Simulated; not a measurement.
# KFeSe₂: which moments are parallel?

KFeSe₂ (space group C2/c, No. 15). Collinear spins, PBEsol+U. Arrows show the moments; their direction in space is only a way to draw them. Other atoms are drawn small. Thin lines mark a cell that repeats in the calculation.

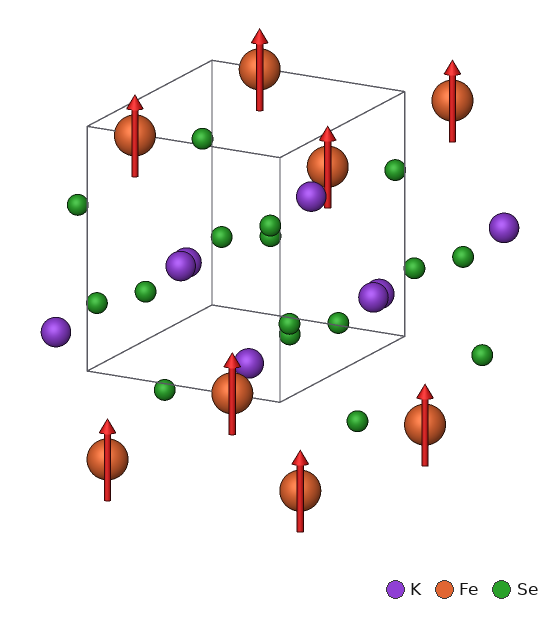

The Fe atoms carry 2.98 μB each, as the program attributes them to the atoms. All Fe moments point the same way: the order is ferromagnetic. Whether this order is the lowest in energy takes runs of other orders to tell.

Cost of the run (SCF, PBEsol+U, spin-polarised, KFeSe2, 8 atoms, k-mesh 6×6×6, cutoff 420 eV): 5 min of wall time on 4 threads of Intel Xeon 6975P-C (Granite Rapids), shared host.
